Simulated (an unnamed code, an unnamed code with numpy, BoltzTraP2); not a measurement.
## What limits the mobility in MgS

Wanted: Fröhlich constants, polaron energies and a first estimate of mobilities in MgS. The cell was relaxed beforehand at this level; its volume lies 0.8 % under that of the starting entry.

Main program and level: unnamed code; DFT PBEsol, scalar-relativistic, plane waves, PAW.

## Step 1: Set-up

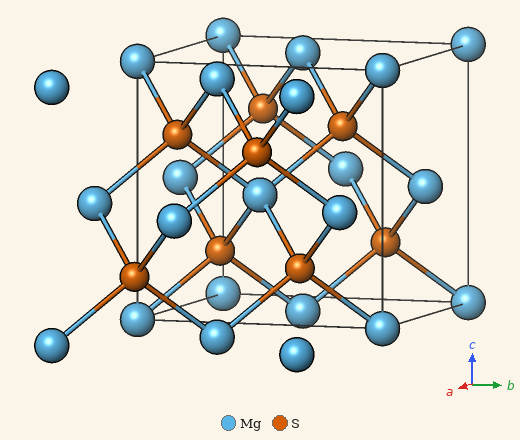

The starting structure, seen slightly off an axis (magnesium blue, sulfur orange). 2×1×1 cells are drawn. This picture shows the conventional cell, with its axes. Bonds to atoms that aren't drawn are left out. Some periodic images of atoms are drawn too.

Structure file:

```cif
data_structure
_symmetry_space_group_name_H-M 'F-43m'
_symmetry_Int_Tables_number 216
_cell_length_a 5.6518
_cell_length_b 5.6518
_cell_length_c 5.6518
_cell_angle_alpha 90.000
_cell_angle_beta 90.000
_cell_angle_gamma 90.000
_cell_volume 180.53
loop_
_atom_site_label
_atom_site_type_symbol
_atom_site_symmetry_multiplicity
_atom_site_Wyckoff_symbol
_atom_site_fract_x
_atom_site_fract_y
_atom_site_fract_z
_atom_site_occupancy
Mg1 Mg 4 a 0.00000 0.00000 0.00000 1
S1 S 4 d 0.25000 0.25000 0.75000 1
```

## Step 2: Tighter thresholds

The runs that follow take small differences, which need a base closer to rest than an ordinary relaxation gives.

File input.yaml:

```yaml
crystal:
  lattice:
    - [0.0, 2.825892051, 2.825892051]
    - [2.825892051, 0.0, 2.825892051]
    - [2.825892051, 2.825892051, 0.0]
  atoms:
    - { symbol: Mg, position: [0.0, 0.0, 0.0] }
    - { symbol: S, position: [0.25, 0.25, 0.25] }
kpoints:
  mp_grid: { grid: [8, 8, 8] }
hamiltonian:
  xc: pbesol
scf:
  occupations: { method: fixed }
output:
  forces: true
  stress: true
  eigenvalues: true
relax:
  adjacent_minimum: "off"
  f_tol: 0.001
  max_steps: 60
  cell: { stress_tol: 0.01 }
```

On the command line:

```bash
dft run input.yaml --threads 2 --pin off --max-ram 5120MiB --backend cpu --events-out ev --progress --plain --runs-dir out
```

Numbers of over 12 decimals in the logs are rounded to 6 here.

The log of the run:

```text
Engine: dft, aarch64-unknown-linux-gnu
Pseudopotentials: kind: paw
Pseudopotential: Mg, paw, valence charge 10, recommended cutoff 420 eV (normal), Mg.paw
Pseudopotential: S, paw, valence charge 6, recommended cutoff 420 eV (normal), S.paw
Functional definition: PBEsol
  exchange = pbesol_x
  correlation = pbesol_c
Crystal: 2 atoms, lattice volume = 45.133 Å³
[...]
--- Relaxed structure (1 steps of the walk, 1 accepted, 1 SCFs on fresh bases) ---
  F+E_penalty+E_count = -2799.76199166 eV   max|allowed force component| = 1.318e-16 eV/Å   (the final SCF, on the basis selected at the relaxed cell)
  cell:  # Å, volume = 45.1333 Å³
    - [0.0, 2.825892051, 2.825892051]
    - [2.825892051, 0.0, 2.825892051]
    - [2.825892051, 2.825892051, 0.0]
  atoms:
    - { symbol: Mg, position: [0.0, 0.0, 0.0] }
    - { symbol: S, position: [0.25, 0.25, 0.25] }
[key lines of the parts left out:]
SCF converged after 6 iterations
Free energy (F): -2799.761992 eV
Fermi energy:    3.110749 eV
P = ⅓ Tr σ = 0.0014 GPa (0.014 kbar)
```

Elapsed: 2.1 s, on 2 threads of Arm Neoverse V1, shared host; peak memory 0.29 GiB.

Little changed from the start: no atom moved by 0.005 Å and no cell edge by 0.1 %.

Numbers from this step:

* free energy: -2799.7620 eV
* pressure: 0.001421 GPa
* energy per atom: -1399.8810 eV
* volume per atom: 22.57 Å³
* VBM k: 0, 0, 0
* CBM k: 0, 0, 0
* gap on the ground-state mesh: 3.320 eV
* direct gap on the ground-state mesh: 3.320 eV

## Step 3: Effective masses

Central differences along 13 directions give the curvature at each extremum. Two step lengths are used, which the caption names.

input.yaml, the sections that differ from step 2:

```yaml
scf:
  occupations: { method: gaussian, width: 0.01 }
  n_extra_bands: 8
output:
  eigenvalues: true
  eigenstates:
    kpoints:
      - [0.0, 0.0, 0.0]
      - [0.0, 0.003598038, 0.003598038]
      - [0.003598038, 0.0, 0.003598038]
      - [0.003598038, 0.003598038, 0.0]
      - [0.002544197, 0.002544197, 0.005088393]
      - [-0.002544197, 0.002544197, 0.0]
      - [0.002544197, 0.005088393, 0.002544197]
      - [-0.002544197, 0.0, 0.002544197]
      [... 151 more points cut here ...]
checkpoint:
  read: start.run
  write: ck
  compress: false
  write_wavefunctions: false
  write_every: 100000
# crystal, kpoints, hamiltonian: as in step 2
# relax: removed
```

The log of the run:

```text
Warning: checkpoint.read: basis.xc_grid differs: saved 2, current 1 (points along each axis for each point of the dense box; where the key is left out runs that use forces, runs that use the stress, dielectric runs by a finite field, finite-displacement phonons, runs of phonons.displacement_patterns under a GGA or a meta-GGA, phonons by method: dfpt, dielectric runs by the response, runs on support functions, runs on [...]
[...]
--- Band table (eV; the first three rows and the last of 29) ---
  k-point 0: bands = [... 4 lower, -8.1765, 3.1107, 3.1107, 3.1107, 6.4304, 10.9645, 10.9645, 10.9645, ... 4 higher]
  k-point 1: bands = [... 4 lower, -8.0863, 2.4074, 3.0567, 3.0567, 7.1066, 10.7735, 11.1429, 11.1429, ... 4 higher]
  k-point 2: bands = [... 4 lower, -7.8525, 1.2125, 2.9348, 2.9348, 7.9680, 10.7989, 11.1725, 11.1725, ... 4 higher]
  k-point 28: bands = [... 4 lower, -7.2344, 0.7806, 1.2295, 1.7478, 8.4929, 10.9984, 11.1582, 11.5370, ... 4 higher]
[key lines of the parts left out:]
SCF converged after 3 iterations
Free energy (F): -2799.762010 eV
Fermi energy:    4.770574 eV
```

It took 4.5 s on 2 threads; peak memory 0.3 GiB.

Numbers from this step:

```
gap                             : 3.320 eV
least direct gap at the extrema : 3.320 eV
```

Principal masses from central differences at 0.008 and 0.03 1/Å; none where several bands meet, where no mass tensor could be fitted or where the gap at the point is too small for a parabola. Band extrema:

```
      band  point  k1    k2    k3  valleys in the zone  degeneracy  E - E_VBM (eV)  direct gap there (eV)  m1 (m_e)  m2 (m_e)  m3 (m_e)  DOS mass of one valley (m_e)  conductivity mass (m_e)  non-parabolicity (1/eV)
conduction      Γ   0     0     0                    1           1            3.32                   3.32     0.249     0.249     0.249                         0.249                    0.249                        -
conduction      X   0  -0.5  -0.5                    3           1           3.705                  4.756     0.381     0.381     0.601                         0.444                    0.434                        -
   valence      Γ   0     0     0                    1           3               0                   3.32         -         -         -                             -                        -                        -
```

The refined gap is 3.320 eV, within a few meV of the value on the ground-state mesh. The valence top is threefold here, which spin–orbit coupling would split.

## Step 4: Deformation potentials

Levels of different cells share no zero. Differences between bands need none; single edges are taken against the potential at the nuclei and a deep semicore band.

This step: DFT PBEsol, scalar-relativistic, plane waves, PAW (unnamed code with numpy post-processing).

This step gave:

| Quantity | Value |
| --- | --- |
| bulk modulus | 57.8 GPa |
| conduction volume potential | -1.83 eV, from the deepest semicore band |
| valence volume potential | 3.011 eV, from the deepest semicore band |
| C11 | 70.6 GPa |
| C12 | 51.3 GPa |
| C44 | 28 GPa |
| shear deformation potential b | -0.873 eV (Bir-Pikus, valence band at Γ) |
| shear deformation potential d | -3.441 eV (Bir-Pikus, valence band at Γ) |
| Ξu of the X valleys | 2.259 eV, Herring-Vogt Xi_u of that conduction valley |
| volume deformation potential of the gap | -4.841 eV, dE_gap/dlnV |
| pressure coefficient of the gap | 83.8 meV/GPa |

Central differences at +-0.005; hydro per unit volume strain; trig: xy = yz = xz; mean over a degenerate set; potential at the nuclei: smooth potential under a Gaussian of 0.2 Å, mean over atoms; neither reference gives absolute potentials. Deformation, by row:

```
strain        band  point  kx (Å⁻¹)  ky (Å⁻¹)  kz (Å⁻¹)  dE/d(strain), from the electrostatic potential at the nuclei (eV)  the same from the deepest semicore band (eV)  lowest branch less the mean (eV)  highest branch less the mean (eV)
 hydro  conduction      Γ         0         0         0                                                             -3.371                                         -1.83                                 -                                  -
 hydro  conduction      X    -1.112         0         0                                                              2.342                                         3.883                                 -                                  -
 hydro     valence      Γ         0         0         0                                                               1.47                                         3.011                                 0                                  0
    zz  conduction      Γ         0         0         0                                                             -3.374                                        -1.823                                 -                                  -
    zz  conduction      X    -1.112         0         0                                                              1.585                                         3.137                                 -                                  -
    zz  conduction      X         0         0    -1.112                                                              3.844                                         5.395                                 -                                  -
    zz     valence      Γ         0         0         0                                                              1.469                                         3.021                            -1.747                              0.873
  trig  conduction      Γ         0         0         0                                                              -0.02                                        -0.018                                 -                                  -
  trig  conduction      X    -1.112         0         0                                                                  0                                         0.001                                 -                                  -
  trig     valence      Γ         0         0         0                                                              0.002                                         0.003                            -11.92                               5.96
```

One per cent more volume, by uniform scaling, moves the gap of 3.32 eV by -48 meV.

## Step 5: Zone-centre phonons and dielectric response

The response to fields and displacements at Γ gives ε∞, the Born charges and the optical modes.

This step: DFT PBEsol, scalar-relativistic, plane waves, PAW (unnamed code).

input.yaml, the sections that differ from step 3:

```yaml
scf:
  occupations: { method: fixed }
output:
  eigenvalues: true
phonons:
  method: dfpt
  dielectric: true
  rigid_motions: translations
# crystal, kpoints, hamiltonian: as in step 3
# checkpoint: removed
```

The log of the run:

```text
[...]
Crystal: 2 atoms, lattice volume = 45.133 Å³
Basis set: ecut = 420 eV, 893 PW (Γ), exchange–correlation on 54×54×54 points (8 copies of the dense FFT grid, shifted against one another)
Bands: 12, of which v1, the nominal top of the filled ones, is band 8 counted from 1 (7 counted from 0)
Symmetry: 24 space group operations
k-points: 95 of 512 (irreducible under 4 space group operations, time reversal used)
[...]
optical modes at Γ + LO–TO along q̂ = [1.0000, 0.0000, 0.0000]:
      ω (cm⁻¹)  modes    IR ((D/Å)²/amu)
[...]
optical modes at Γ + LO–TO along q̂ = [0.0000, 1.0000, 0.0000]:
      ω (cm⁻¹)  modes    IR ((D/Å)²/amu)
        332.35      2            11.8927
        422.22      1             5.9464
  optical modes at Γ + LO–TO along q̂ = [0.0000, 0.0000, 1.0000]:
      ω (cm⁻¹)  modes    IR ((D/Å)²/amu)
        332.35      2            11.8927
        422.22      1             5.9464
[key lines of the parts left out:]
SCF converged after 7 iterations
Free energy (F): -2799.761992 eV
Fermi energy:    3.110748 eV
```

Elapsed: 22 s, on 2 threads; peak memory 0.46 GiB.

Numbers from this step:

```yaml
gamma_frequencies: 0, 0, 0, 332.4, 332.4, 332.4 cm⁻¹ (negative: imaginary), no LO-TO term
point_group: -43m
```

ε∞:

```
4.14 0.00 0.00
0.00 4.14 0.00
0.00 0.00 4.14
```

ε₀ (ions relaxed, fixed cell):

```
6.69 0.00 0.00
0.00 6.69 0.00
0.00 0.00 6.69
```

Born charge (rows field, columns displacement) (e), principal values of the symmetric part by kind of site:

```
atom  atoms with these values    low  middle   high   mean
 Mg1                        1   1.89    1.89   1.89   1.89
  S2                        1  -1.89   -1.89  -1.89  -1.89
```

In full for S2:

```
-1.89  0.00  0.00
 0.00 -1.89  0.00
 0.00  0.00 -1.89
```

Transverse modes. Infrared lines, with heights relative to the strongest:

```
position (cm⁻¹)  label  IR intensity ((D/A)^2/amu), degenerate modes summed, relative
            332     T2                                                            100
```

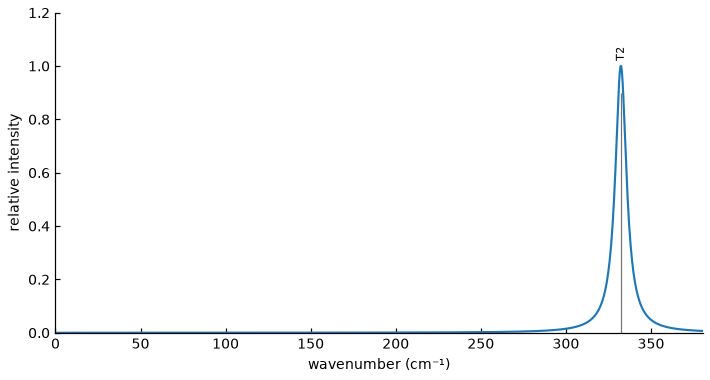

The infrared spectrum, broadened with Lorentzians of width 8 cm⁻¹; bars mark the lines.

No LO-TO term; unit eigenvectors of the mass-weighted matrix. Modes at Γ, with each element's share of the kinetic energy:

```
mode  frequency (cm⁻¹)  symmetry  Mg %  S %
   1               0.0        T2    43   57
   2               0.0        T2    43   57
   3               0.0        T2    43   57
   4             332.3        T2    57   43
   5             332.3        T2    57   43
   6             332.3        T2    57   43
```

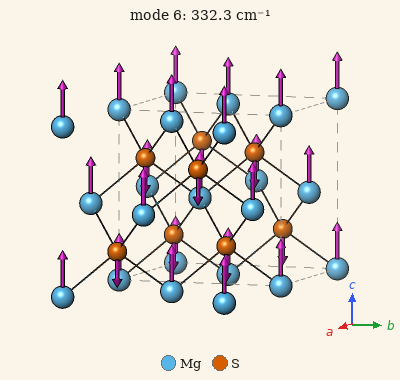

Displacement patterns of mode 6 at Γ; arrows are exaggerated. Bonds to atoms that aren't drawn are left out. 2×1×1 conventional cells are drawn. Some periodic images of atoms are drawn too.

The ions raise the dielectric constant from 4.14 to 6.69, as means over the axes. At Γ itself the modes leave out the LO-TO term; with it the longitudinal polar modes lie above their transverse partners.

## Step 6: Polaron and mobility models

The masses and dielectric data now enter closed formulas: Feynman's polaron for polar coupling, and, with the potentials and the stiffness, relaxation times for acoustic, polar and impurity scattering.

This step: DFT PBEsol, scalar-relativistic, plane waves, PAW (unnamed code with numpy post-processing).

This step gave:

- electron hydrogenic level: 75.9 meV, effective-mass donor or acceptor, conductivity mass and static constant
- electron bohr radius: 14.2 Å
- Fröhlich estimate of the gap shift: -170.7 meV, zero-point, weak-coupling estimate

Parabolic valleys; elastic rates added, polar scattering with in-scattering (Rode's ladder). Electrons at 300 K, model:

```
n = N_ionised (cm^-3)  mobility (cm²/Vs)  |S| (uV/K)  conductivity (S/cm)  power factor (uW/cm K²)
              1.00e15                367         857               0.0588                   0.0432
              1.00e16                347         662                0.556                    0.243
              1.00e17                275         473                 4.41                    0.989
              1.00e18                173         295                 27.8                     2.42
              1.00e19                120         136                  192                     3.54
              1.00e20                 98          42                 1570                     2.72
```

Parabolic valleys; elastic rates added, polar scattering with in-scattering (Rode's ladder). Holes at 300 K, model:

```
n = N_ionised (cm^-3)  mobility (cm²/Vs)  |S| (uV/K)  conductivity (S/cm)  power factor (uW/cm K²)
              1.00e15               14.9        1270              0.00238                  0.00384
              1.00e16               14.8        1072               0.0236                   0.0272
              1.00e17               14.2         876                0.227                    0.174
              1.00e18               11.9         686                  1.9                    0.895
              1.00e19               8.12         503                   13                      3.3
              1.00e20                6.9         304                  111                     10.2
```

(Continued in part 2 of 2.)

[Launcher and loader lines and one remark on files are left out of these logs.]

[Logs are printed without paths, hosts, clocks, repeated set-up lines and the standing remarks that a program may print on its own settings, such as how far it seeks lower states.]

[Hosts, paths, dates, database ids (printed as entryN), source tags and the programs' standing remarks are cut or masked in the printed files.]
